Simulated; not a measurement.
## Ta4O: single-point calculation

Ta4O (P4/mmm, 5 atoms in the cell), computed with DFT r2SCAN, scalar-relativistic, plane waves, PAW, no spin polarisation.

The structure derives from a Materials Project entry.

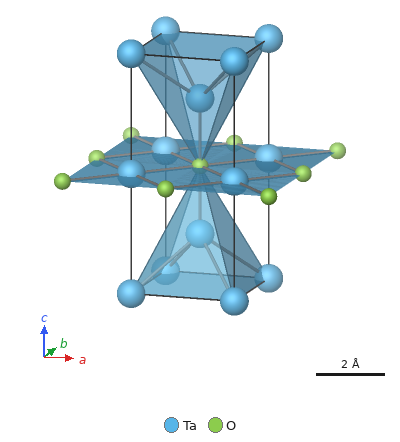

Figure 1. The structure (polyhedral view of the cell of the calculation, seen slightly off an axis; polyhedra are completed across the faces of the cell). An atom can appear more than once, as a periodic image.

### Results in brief

```csv
quantity,value
outcome,converged
space group (tolerance 0.01 Å),P4/mmm (123)
electrons treated,58
free energy,−40346.5336 eV
Fermi energy,19.116 eV
gap on the k-point mesh,none (metallic)
pressure,0.07 GPa
largest force (length of the vector),under 0.001 eV/Å
hardware,"1 thread of Intel Xeon @ 2.50GHz (Skylake/Cascade Lake), 189 GiB of memory available, shared host"
wall time,2.4 min
peak memory,0.79 GiB
```

Spin–orbit coupling is left out, which matters for Ta.

### Input file
```yaml
crystal:
  lattice:
    - [3.2425491528, 0.0, 0.0]
    - [0.0, 3.2425491528, 0.0]
    - [0.0, 0.0, 7.3320893678]
  atoms:
    - { symbol: Ta, position: [0.0, 0.0, 0.5] }
    - { symbol: Ta, position: [0.5, 0.5, 0.7824173299] }
    - { symbol: Ta, position: [0.5, 0.5, 0.2175826701] }
    - { symbol: Ta, position: [0.0, 0.0, 0.0] }
    - { symbol: O, position: [0.5, 0.5, 0.5] }
basis:
  ecutwfc: 500
kpoints:
  mp_grid: { grid: [14, 14, 8] }
hamiltonian:
  xc: r2scan
scf:
  occupations: { method: gaussian, width: 0.15 }
output:
  forces: true
  stress: true
  eigenvalues: true
  write_density: true
  write_potential: true
  elf: true
  volumetric_format: npy
```

Command:
```bash
dft run input.yaml --threads 1 --pin off --max-ram 2560MiB --backend cpu --events-out ev --progress --plain --runs-dir out
```

### Log
```
Engine: dft, x86_64-unknown-linux-gnu
Pseudopotentials: kind: paw
Pseudopotential: Ta, paw, valence charge 13, recommended cutoff 500 eV (meta_gga), Ta.paw
Pseudopotential: O, paw, valence charge 6, recommended cutoff 500 eV (meta_gga), O.paw
Functional definition: r2SCAN
  parameter k0 = 0.174
  parameter k1 = 0.065
  parameter a1 = 4.9479
  exchange = r2scan_x(k0 = k0, k1 = k1, a1 = a1)
  correlation = r2scan_c
Crystal: 5 atoms, lattice volume = 77.091 Å³
Basis set: ecut = 500 eV, 1951 PW (Γ), exchange–correlation on 96×96×216 points (64 copies of the dense FFT grid, shifted against one another)
Bands: 35, of which v1, the nominal top of the filled ones, is band 29 counted from 1 (28 counted from 0)
Symmetry: 16 space group operations
Space group: P4/mmm (ITA 123), of the structure as read, at distance tolerance 4.3e-5 Å
k-points: 180 of 1568
Non-local potential: Ta, projectors of the file, l = 0: 3, l = 1: 2, l = 2: 2, l = 3: 1
Non-local potential: O, projectors of the file, l = 0: 2, l = 1: 2, l = 2: 1
PAW form: soft (Blöchl's): semilocal exchange-correlation on the pseudo side does not see the compensation charge
PAW frozen core: Ta, regenerated for the run's functional (the file was generated under x = pbe(κ = 0.804, μ = 0.2195149727645171), c = pbe(β = 0.06672455060314922))
PAW frozen core: O, regenerated for the run's functional (the file was generated under x = pbe(κ = 0.804, μ = 0.2195149727645171), c = pbe(β = 0.06672455060314922))
PAW one-centre angular grid: Ta, 590 points (default); XC on 160 Gauss nodes
PAW one-centre angular grid: O, 302 points (default); XC on 160 Gauss nodes
Initial density: superposition of atomic densities (neutral atoms: chi_scale 0, normalization atom), corrected by the library's trained network
Initial wavefunctions: pseudopotential atomic-orbital guess
Functional: x = r2scan, c = r2scan; τ floored in thin density (d = 2e-4 eV/Å³)
SCF iter   1: F=—  HF=-40346.439903 eV  |F-HF|=—  |Δ(HF+E_count)|=         —  Δρ=1.23e-2  dr2=5.41e-1  dr2_τ=1.45e-1  ethr=1.77e-3  ⟨swp⟩=4.5  Hψ=24842  notcnv=0
preconditioner: auto → Kerker (q_TF=auto, 2.602 Å⁻¹)  [metal: Δε(μ)=0.017 eV  Ē_g=5.921 eV  σ=0.150 eV  W_gap=0.06  n_scr=26 (ndim 8)  ℏωp=20.7 eV  f_vac=0.000  D(μ)=2.09/eV (n_scr^D=16)]
SCF iter   2: F=—  HF=-40346.533184 eV  |F-HF|=—  |Δ(HF+E_count)|=   9.33e-2  Δρ=7.49e-3  dr2=8.70e-2  dr2_τ=5.84e-3  ethr=9.32e-4  ⟨swp⟩=1.0  Hψ=7750  notcnv=0  defer=6
SCF iter   3: F=—  HF=-40346.534936 eV  |F-HF|=—  |Δ(HF+E_count)|=   1.75e-3  Δρ=3.32e-3  dr2=2.88e-2  dr2_τ=1.68e-3  ethr=1.50e-4  ⟨swp⟩=2.1  Hψ=7276  notcnv=0  defer=7
SCF iter   4: F=—  HF=-40346.533604 eV  |F-HF|=—  |Δ(HF+E_count)|=   1.33e-3  Δρ=8.62e-4  dr2=1.26e-3  dr2_τ=1.55e-4  ethr=4.97e-5  ⟨swp⟩=2.3  Hψ=8437  notcnv=0  defer=7
SCF iter   5: F=—  HF=-40346.533581 eV  |F-HF|=—  |Δ(HF+E_count)|=   2.30e-5  Δρ=4.01e-4  dr2=1.05e-4  dr2_τ=8.36e-6  ethr=2.17e-6  ⟨swp⟩=2.2  Hψ=8609  notcnv=0  defer=7
SCF iter   6: F=—  HF=-40346.533598 eV  |F-HF|=—  |Δ(HF+E_count)|=   1.62e-5  Δρ=1.22e-4  dr2=1.11e-5  dr2_τ=1.53e-6  ethr=1.81e-7  ⟨swp⟩=2.0  Hψ=10368  notcnv=0  defer=7
SCF iter   7: F=—  HF=-40346.533601 eV  |F-HF|=—  |Δ(HF+E_count)|=   3.47e-6  Δρ=2.65e-5  dr2=8.76e-7  dr2_τ=2.01e-7  ethr=1.91e-8  ⟨swp⟩=2.0  Hψ=8492  notcnv=0  defer=51
SCF iter   8: F=—  HF=-40346.533601 eV  |F-HF|=—  |Δ(HF+E_count)|=   1.27e-8  Δρ=9.20e-6  dr2=1.22e-7  dr2_τ=1.34e-8  ethr=1.72e-10  ⟨swp⟩=14.2  Hψ=44565  notcnv=0
SCF iter   9: F=-40346.533601 eV  HF=-40346.533601 eV  |F-HF|=1.40e-9  |Δ(HF+E_count)|=   1.22e-8  Δρ=2.17e-6  dr2=3.54e-9  dr2_τ=3.24e-10  ethr=1.72e-10  ⟨swp⟩=8.3  Hψ=37216  notcnv=0
SCF 1 converged in 9 iterations: F = -40346.533601 eV  dr2 = 3.54e-9
  greatest PAW one-centre occupation: 0.998 electrons in one spin orbital (limit 2), on the Ta atom at site 3 (counted from 0), in its partial waves of l = 0
SCF converged after 9 iterations
Free energy (F): -40346.533601 eV
Harris-Foulkes:  -40346.533601 eV  (|F-HF|=1.40e-9)
Internal energy: -40346.508753 eV  (E = F + TS)
E sigma→0 (E₀):  -40346.521177 eV
Entropy (-TS):   -0.024848 eV (-4.970 meV/atom)
Fermi energy:    19.116361 eV
--- Per-component energies (eV) ---
  E_band       = -447.653432
  E_kinetic    = 1648.893053
  E_local      = -2476.863294  (includes V_loc(G=0)·N_el)
  E_nonlocal   = 107.261996
  E_hartree    = 868.097568
  E_xc         = -892.041790
  E_vxc        = -994.765591  (∫ρ·V_xc dr)
  E_paw        = -33852.650180  (= ΣΔE_a)
  E_vpaw       = -519.704296  (= ΣTr[D̂ρ^β])
  E_aug_tail   = 0.001374  (compensation charges beyond the density's cutoff)
  E_vtau       = 51.329012  (kinetic-family band-sum trace: ∫τ·v_τ [+ j·A + Jᵃ·Aᵃ] dr)
  E_ewald      = -5746.150416
  E_core_change = -3.057062  (= ΣΔE_core)
  E_smearing   = -0.024848  (= −TS)
  E_closure    = 0.000000  (closes the sum)
  Σ components = -40346.533601   (vs F -40346.533601, Δ=0.00e0)
--- Forces (eV/Å), atoms counted from 1 ---
  atom   1  Ta    -0.00000000    -0.00000000     0.00000000
  atom   2  Ta     0.00000000     0.00000000    -0.00034784
  atom   3  Ta     0.00000000     0.00000000     0.00034784
  atom   4  Ta    -0.00000000     0.00000000     0.00000000
  atom   5  O      0.00000000     0.00000000     0.00000000
  max |Σ_I F_I| component: 2.09e-29 eV/Å
--- Stress (GPa, compression-positive) ---
        0.035928       0.000000       0.000000
        0.000000       0.035928       0.000000
        0.000000       0.000000       0.125399
  P = ⅓ Tr σ = 0.0658 GPa (0.658 kbar)
--- Band table (eV; the first three rows and the last of 180) ---
  k-point 0: bands = ["-51.6801", "-50.4898", "-50.4715", "-49.6335", "-17.6387", "-17.6387", "-17.2857", "-16.7194", "-16.5601", "-16.3485", "-16.3485", "-16.2007", "-16.2007", "-15.5829", "-15.2755", "-15.2755", "-4.5501", "10.3245", "11.2295", "11.6707", "11.6707", "14.4274", "14.6233", "14.6641", "16.4359", "17.4482", "18.6334", "18.6334", "19.2591", "19.7661", "20.1543", "20.1543", "20.7333", "20.9108", "20.9108"]
  k-point 1: bands = ["-51.6801", "-50.4899", "-50.4714", "-49.6335", "-17.6387", "-17.6387", "-17.2874", "-16.7153", "-16.5597", "-16.3499", "-16.3499", "-16.1993", "-16.1993", "-15.5864", "-15.2756", "-15.2756", "-4.5471", "10.1954", "11.3965", "11.6714", "11.6714", "14.1795", "14.6603", "14.8532", "16.2393", "17.6675", "18.6196", "18.6196", "19.3343", "19.7948", "20.0785", "20.0785", "20.8136", "20.8912", "21.0635"]
  k-point 2: bands = ["-51.6801", "-50.4901", "-50.4712", "-49.6335", "-17.6385", "-17.6385", "-17.2914", "-16.7056", "-16.5586", "-16.3533", "-16.3533", "-16.1958", "-16.1958", "-15.5948", "-15.2759", "-15.2759", "-4.5397", "9.9695", "11.6731", "11.6731", "11.7490", "13.7638", "14.7706", "15.1042", "15.8784", "18.0784", "18.5857", "18.5857", "19.4890", "19.8800", "19.9591", "19.9591", "20.6773", "21.0538", "21.3907"]
  k-point 179: bands = ["-51.6574", "-50.4561", "-50.4495", "-49.6235", "-17.8886", "-17.8886", "-17.1568", "-16.7176", "-16.7176", "-16.5918", "-16.5136", "-16.4151", "-16.4151", "-15.6875", "-15.3923", "-15.3923", "-4.3142", "10.4716", "10.7120", "10.7120", "15.1689", "15.5411", "15.6158", "15.6158", "16.1716", "17.2801", "17.2801", "18.9943", "18.9943", "21.0927", "21.1189", "21.1189", "22.3946", "22.4088", "23.9470"]
```

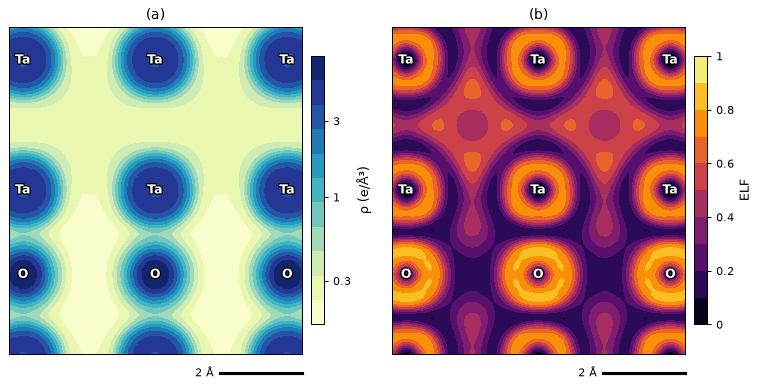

Figure 2. (a) valence pseudo-density; (b) electron localisation function on the (100) plane of the conventional cell. The section cuts through Ta and O sites. Ta–O (2.07 Å): ρ is about 0.66 e/Å³ halfway; the ELF peaks at about 0.85 in the valence shell of O, 0.6 Å from its nucleus, and drops to about 0.10 between the two atoms; a polar contact without a shared pair, in a metal. Away from the nuclei the density in this plane falls to 0.16 e/Å³ at its lowest. The strong features right at Ta lie inside the PAW spheres (semicore, d or f shells) and say nothing about bonding. In a PAW calculation such maps are meaningful between the atoms, not at the nuclei.

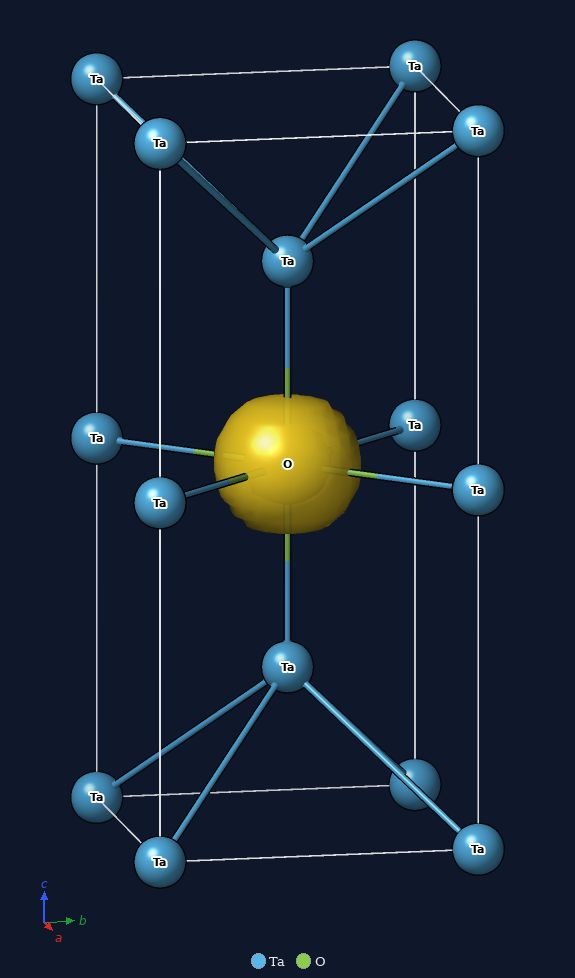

Figure 3. Isosurface of the electron localisation function at 0.75 (yellow), seen slightly off an axis. Only the valence region is drawn (cores and ρ < 0.01 e/Å³ removed). Sticks mark near contacts. The outline is the cell set on symmetry axes. Values along the shortest contacts: Ta–O (2.07 Å): the ELF peaks at about 0.85 in the valence shell of O, 0.6 Å from its nucleus, and drops to about 0.10 between the two atoms; no shared pair; the contact is polar. Ta–Ta (2.79 Å): the ELF is about 0.30 at the midpoint; no localised pair between them.
